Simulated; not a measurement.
# Energies of collinear orders in MnIr

MnIr in the tetragonal space group P4/mmm, a = 2.726 Å and c = 3.643 Å. Several collinear patterns were run to self-consistency, and a Heisenberg model was made from the exchange couplings of one of them. Level: LDA.

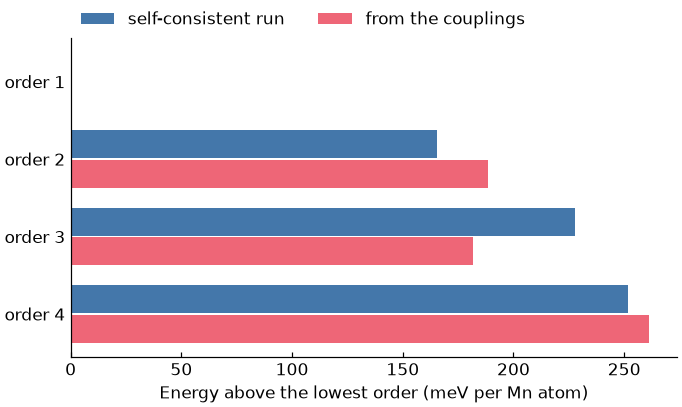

The table tells how many Mn neighbours at a given distance are antiparallel, for the strongest couplings that tell these orders apart (J in meV). Turning one neighbour from parallel to antiparallel adds 2J to the energy per atom. Other couplings, not listed, change the energies by up to 15.7 meV.

| order | of 4 at 2.73 Å (J = −26.6) | of 2 at 3.64 Å (J = 6.55) | of 4 at 3.85 Å (J = 1.79) | of 8 at 4.55 Å (J = −5.44) | of 8 at 5.30 Å (J = 5.69) | self-consistent (meV) | from couplings (meV) |
| --- | --- | --- | --- | --- | --- | --- | --- |
| order 1 | 4 | 0 | 0 | 8 | 0 | 0.00 | 0.00 |
| order 2 | 4 | 2 | 0 | 0 | 8 | 165.7 | 188.6 |
| order 3 | 2 | 2 | 4 | 4 | 0 | 228.0 | 181.9 |
| order 4 | 2 | 0 | 4 | 4 | 8 | 251.7 | 261.0 |

Of the four collinear orders, order 1 is lowest, 165.7 meV under order 2. Order 4 costs the most, 251.7 meV. Other patterns weren't tried. The couplings, taken from small rotations in the lowest state, give these energies only roughly: they are off by up to 46.0 meV, and they swap order 2 and order 3. Whether the real crystal orders in this way isn't compared here.

Values given without a source come from calculations.

What the underlying runs cost (LDA, spin-polarised, MnIr, 4 atoms, cutoff 420 eV), all on 2 threads of Arm Neoverse V1, shared host:

| run | k-mesh | wall time |
| --- | --- | --- |
| SCF | 12×12×12 | 16 s |
| SCF | 6×12×10 | 10 s |
| SCF | 12×9×9 | 17 s |
| SCF | 12×6×10 | 13 s |
| SCF, exchange couplings and bands, from a saved state | 6×12×10 | 46 min |

Each time is that of one step. Some steps read the files of earlier runs, which need not all be listed here.
